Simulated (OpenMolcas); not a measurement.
## C²⁺: multiconfigurational calculation

C²⁺. Computed at this level: state-averaged SS-CASPT2, IPEA shift 0.6, real shift 0.5 hartree, closed shells 1s correlated, active space 2 electrons in the shells 2s 2p, basis ANO-R1, X2C scalar Hamiltonian, spin-orbit coupling by RASSI with atomic mean-field integrals (OpenMolcas).

The input:
```
&GATEWAY
Coord
1

C 0.0 0.0 0.0
Basis=ANO-R1
Group=XYZ
NoMove
AngMom=0.0 0.0 0.0
AMFI
&SEWARD
&RASSCF
FileOrb=start.orb
Symmetry=1
Spin=3
nActEl=2 0 0
Inactive=1 0
Ras2=1 3
CIRoot=3 3 1
SDav=3
CIMx=300
Iter=120 100
PrWF=0.3
OrbListing=Nothing
MaxOrb=0
Atom
>>> COPY $Project.JobIph JOB001
&RASSCF
FileOrb=start.orb
Symmetry=1
Spin=1
nActEl=2 0 0
Inactive=1 0
Ras2=1 3
CIRoot=7 7 1
SDav=7
CIMx=300
Iter=120 100
PrWF=0.3
OrbListing=Nothing
MaxOrb=0
Atom
CIOnly
>>> COPY $Project.JobIph JOB002
&RASSCF
FileOrb=start.orb
Symmetry=2
Spin=3
nActEl=2 0 0
Inactive=1 0
Ras2=1 3
CIRoot=3 3 1
SDav=3
CIMx=300
Iter=120 100
PrWF=0.3
OrbListing=Nothing
MaxOrb=0
Atom
>>> COPY $Project.JobIph JOB003
&RASSCF
FileOrb=start.orb
Symmetry=2
Spin=1
nActEl=2 0 0
Inactive=1 0
Ras2=1 3
CIRoot=3 3 1
SDav=3
CIMx=300
Iter=120 100
PrWF=0.3
OrbListing=Nothing
MaxOrb=0
Atom
CIOnly
>>> COPY $Project.JobIph JOB004
&RASSI
NrOfJobIphs=4 3 6 3 3
1 2 3
1 2 3 4 5 6
1 2 3
1 2 3
IphNames
JOB001
JOB002
JOB003
JOB004
EJob
SpinOrbit
DIPRint=1.0
SOCoupling=1000.0
Subsets=2
MEES
Property=10
'ANGMOM' 1 'ANGMOM' 2 'ANGMOM' 3 'MLTPL  1' 1 'MLTPL  1' 2 'MLTPL  1' 3
'AMFI' 1 'AMFI' 2 'AMFI' 3 'MLTPL  2' 6
SOProperty=3
'ANGMOM' 1 'ANGMOM' 2 'ANGMOM' 3
>>> COPY JOB001 $Project.JobIph
&CASPT2
Multistate=3 1 2 3
Frozen=0 0
IPEA=0.6
Shift=0.5
MaxIter=60
WThr=0.0 0.3 0.05
PrWF=0.5
NoMix
>>> COPY JOB002 $Project.JobIph
&CASPT2
Multistate=6 1 2 3 4 5 6
Frozen=0 0
IPEA=0.6
Shift=0.5
MaxIter=60
WThr=0.0 0.3 0.05
PrWF=0.5
NoMix
>>> COPY JOB003 $Project.JobIph
&CASPT2
Multistate=3 1 2 3
Frozen=0 0
IPEA=0.6
Shift=0.5
MaxIter=60
WThr=0.0 0.3 0.05
PrWF=0.5
NoMix
>>> COPY JOB004 $Project.JobIph
&CASPT2
Multistate=3 1 2 3
Frozen=0 0
IPEA=0.6
Shift=0.5
MaxIter=60
WThr=0.0 0.3 0.05
PrWF=0.5
NoMix
```

The file start.orb holds starting orbitals from an earlier step. A driver script formed the levels outside the program, from RASSI's spin-orbit matrix and the CASPT2 energies (for multi-state variants, the effective Hamiltonian), averaged over the components of each term or state. The log and the time are those of the CASPT2 step.

Command:
```bash
OMP_NUM_THREADS=1 MOLCAS_MEM=2252 MOLCAS_PROJECT=a pymolcas a.inp > a.log  # once for each step of the input, in one work folder
```

The program's output (extracts):
```
--- CASPT2 ---
Orbital specifications:
      -----------------------

      Symmetry species                           1   2
                                                ag  au
      Frozen orbitals                            0   0
      Inactive orbitals                          1   0
      Active orbitals                            1   3
      Secondary orbitals                         6   3
      Deleted orbitals                           0   0
      Number of basis functions                  8   6
Type of calculation                        MS-CASPT2
      Fock operator                              state-specific
      IPEA shift                                 0.60
      Real shift                                 0.50
      Imaginary shift                            0.00
      The input orbitals will be transformed to quasi-canonical
Reference energy:         -35.8529565012
      E2 (Non-variational):      -0.0056922483
      Shift correction:          -0.0005555937
      E2 (Variational):          -0.0062478420
      Total energy:             -35.8592043432
      Residual norm:              0.0000000132
      Reference weight:           0.99889
      Contributions to the CASPT2 correlation energy
      Active & Virtual Only:         -0.0036112548
      One Inactive Excited:          -0.0013237584
      Two Inactive Excited:          -0.0007572352
Reference energy:         -35.8529565012
      E2 (Non-variational):      -0.0056922483
      Shift correction:          -0.0005555937
      E2 (Variational):          -0.0062478420
      Total energy:             -35.8592043432
      Residual norm:              0.0000000132
      Reference weight:           0.99889
      Contributions to the CASPT2 correlation energy
      Active & Virtual Only:         -0.0036112548
      One Inactive Excited:          -0.0013237584
      Two Inactive Excited:          -0.0007572352
::    CASPT2 Root  1     Total energy:    -35.85920434
::    CASPT2 Root  2     Total energy:    -35.85920434
::    CASPT2 Root  3     Total energy:    -35.85920434
::    MS-CASPT2 Root  1     Total energy:    -35.85920434
::    MS-CASPT2 Root  2     Total energy:    -35.85920434
::    MS-CASPT2 Root  3     Total energy:    -35.85920434
--- CASPT2 ---
Orbital specifications:
      -----------------------

      Symmetry species                           1   2
                                                ag  au
      Frozen orbitals                            0   0
      Inactive orbitals                          1   0
      Active orbitals                            1   3
      Secondary orbitals                         6   3
      Deleted orbitals                           0   0
      Number of basis functions                  8   6
Type of calculation                        MS-CASPT2
      Fock operator                              state-specific
      IPEA shift                                 0.60
      Real shift                                 0.50
      Imaginary shift                            0.00
      The input orbitals will be transformed to quasi-canonical
Reference energy:         -36.4470311409
      E2 (Non-variational):      -0.0321477370
      Shift correction:          -0.0073803387
      E2 (Variational):          -0.0395280756
      Total energy:             -36.4865592166
      Residual norm:              0.0000001446
      Reference weight:           0.98545
      Contributions to the CASPT2 correlation energy
      Active & Virtual Only:         -0.0308704330
      One Inactive Excited:          -0.0008516176
      Two Inactive Excited:          -0.0004256864
Reference energy:         -35.7756429769
      E2 (Non-variational):      -0.0237157030
      Shift correction:          -0.0050218489
      E2 (Variational):          -0.0287375519
      Total energy:             -35.8043805288
      Residual norm:              0.0000002149
      Reference weight:           0.99006
      Contributions to the CASPT2 correlation energy
      Active & Virtual Only:         -0.0220866425
      One Inactive Excited:          -0.0008728715
      Two Inactive Excited:          -0.0007561889
::    CASPT2 Root  1     Total energy:    -36.48655922
::    CASPT2 Root  2     Total energy:    -35.80438053
::    CASPT2 Root  3     Total energy:    -35.80437487
::    CASPT2 Root  4     Total energy:    -35.80437613
::    CASPT2 Root  5     Total energy:    -35.80437520
::    CASPT2 Root  6     Total energy:    -35.80437492
::    MS-CASPT2 Root  1     Total energy:    -36.48655922
::    MS-CASPT2 Root  2     Total energy:    -35.80438054
::    MS-CASPT2 Root  3     Total energy:    -35.80437613
::    MS-CASPT2 Root  4     Total energy:    -35.80437519
::    MS-CASPT2 Root  5     Total energy:    -35.80437492
::    MS-CASPT2 Root  6     Total energy:    -35.80437487
--- CASPT2 ---
Orbital specifications:
      -----------------------

      Symmetry species                           1   2
                                                ag  au
      Frozen orbitals                            0   0
      Inactive orbitals                          1   0
      Active orbitals                            1   3
      Secondary orbitals                         6   3
      Deleted orbitals                           0   0
      Number of basis functions                  8   6
Type of calculation                        MS-CASPT2
      Fock operator                              state-specific
      IPEA shift                                 0.60
      Real shift                                 0.50
      Imaginary shift                            0.00
      The input orbitals will be transformed to quasi-canonical
Reference energy:         -36.2476238943
      E2 (Non-variational):      -0.0047334851
      Shift correction:          -0.0006869629
      E2 (Variational):          -0.0054204480
      Total energy:             -36.2530443423
      Residual norm:              0.0000000431
      Reference weight:           0.99863
      Contributions to the CASPT2 correlation energy
      Active & Virtual Only:         -0.0035674006
      One Inactive Excited:          -0.0007106389
      Two Inactive Excited:          -0.0004554456
Reference energy:         -36.2476238943
      E2 (Non-variational):      -0.0047334851
      Shift correction:          -0.0006869629
      E2 (Variational):          -0.0054204480
      Total energy:             -36.2530443423
      Residual norm:              0.0000000431
      Reference weight:           0.99863
      Contributions to the CASPT2 correlation energy
      Active & Virtual Only:         -0.0035674006
      One Inactive Excited:          -0.0007106389
      Two Inactive Excited:          -0.0004554456
::    CASPT2 Root  1     Total energy:    -36.25304434
::    CASPT2 Root  2     Total energy:    -36.25304434
::    CASPT2 Root  3     Total energy:    -36.25304434
::    MS-CASPT2 Root  1     Total energy:    -36.25304434
::    MS-CASPT2 Root  2     Total energy:    -36.25304434
::    MS-CASPT2 Root  3     Total energy:    -36.25304434
--- CASPT2 ---
Orbital specifications:
      -----------------------

      Symmetry species                           1   2
                                                ag  au
      Frozen orbitals                            0   0
      Inactive orbitals                          1   0
      Active orbitals                            1   3
      Secondary orbitals                         6   3
      Deleted orbitals                           0   0
      Number of basis functions                  8   6
Type of calculation                        MS-CASPT2
      Fock operator                              state-specific
      IPEA shift                                 0.60
      Real shift                                 0.50
      Imaginary shift                            0.00
      The input orbitals will be transformed to quasi-canonical
Reference energy:         -35.9669242678
      E2 (Non-variational):      -0.0294054772
      Shift correction:          -0.0053519428
      E2 (Variational):          -0.0347574200
      Total energy:             -36.0016816878
      Residual norm:              0.0000000942
      Reference weight:           0.98941
      Contributions to the CASPT2 correlation energy
      Active & Virtual Only:         -0.0273830048
      One Inactive Excited:          -0.0015669932
      Two Inactive Excited:          -0.0004554791
Reference energy:         -35.9669242678
      E2 (Non-variational):      -0.0294054772
      Shift correction:          -0.0053519428
      E2 (Variational):          -0.0347574200
      Total energy:             -36.0016816878
      Residual norm:              0.0000000942
      Reference weight:           0.98941
      Contributions to the CASPT2 correlation energy
      Active & Virtual Only:         -0.0273830048
      One Inactive Excited:          -0.0015669932
      Two Inactive Excited:          -0.0004554791
::    CASPT2 Root  1     Total energy:    -36.00168169
::    CASPT2 Root  2     Total energy:    -36.00168169
::    CASPT2 Root  3     Total energy:    -36.00168169
::    MS-CASPT2 Root  1     Total energy:    -36.00168169
::    MS-CASPT2 Root  2     Total energy:    -36.00168169
::    MS-CASPT2 Root  3     Total energy:    -36.00168169
```

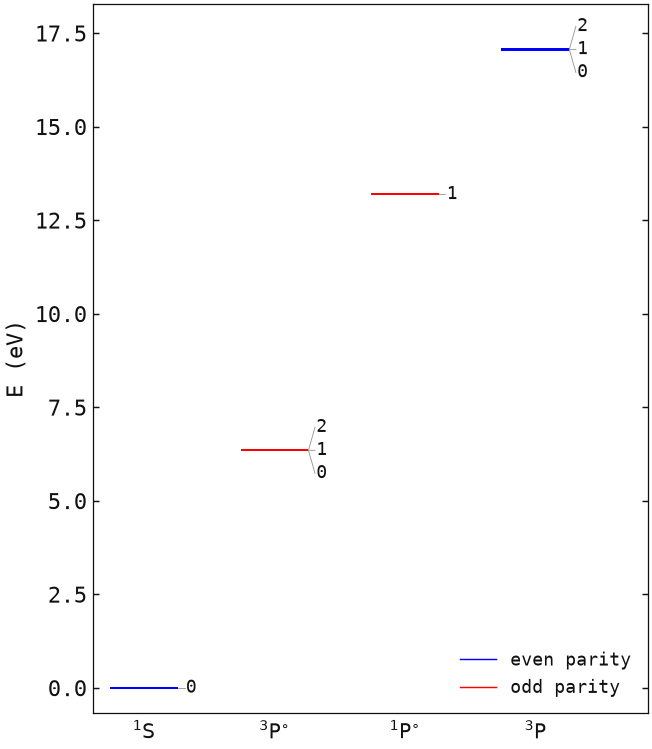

*Level diagram of C²⁺.*

The lowest level is 2s² ¹S₀. The first excited level, 2s 2p ³P°₀, lies at 6.35 eV. It is also the lowest level of opposite parity. The leading LS term holds 100 % of a level on average.

| Configuration | Level | E (eV) | Landé g |
| --- | --- | --- | --- |
| 2s² | ¹S₀ | 0 | – |
| 2s 2p | ³P°₀ | 6.348 | – |
| 2s 2p | ³P°₁ | 6.351 | 1.501 |
| 2s 2p | ³P°₂ | 6.357 | 1.501 |
| 2s 2p | ¹P°₁ | 13.19 | 1.000 |
| 2p² | ³P₀ | 17.07 | – |
| 2p² | ³P₁ | 17.07 | 1.501 |
| 2p² | ³P₂ | 17.07 | 1.501 |

Key numbers:

- outcome: converged
- lowest level: 2s² ¹S₀
- first excited level: 2s 2p ³P°₀, 51,201 cm⁻¹ (measured: 52,367)
- energy of the lowest spin-free term: −36.48656 hartree
- energy of the lowest spin-orbit level: −36.48656 hartree
- CASPT2 correlation energy: −0.0395 hartree
- largest spread among components of a term: 1.2 cm⁻¹
- lowest reference weight: 0.985
- hardware: 1 CPU thread, shared host
- wall time: 1.3 s

Remarks:

The run is of multi-state type; this report uses its single-state energies. Limits: only configurations of the active space are included.
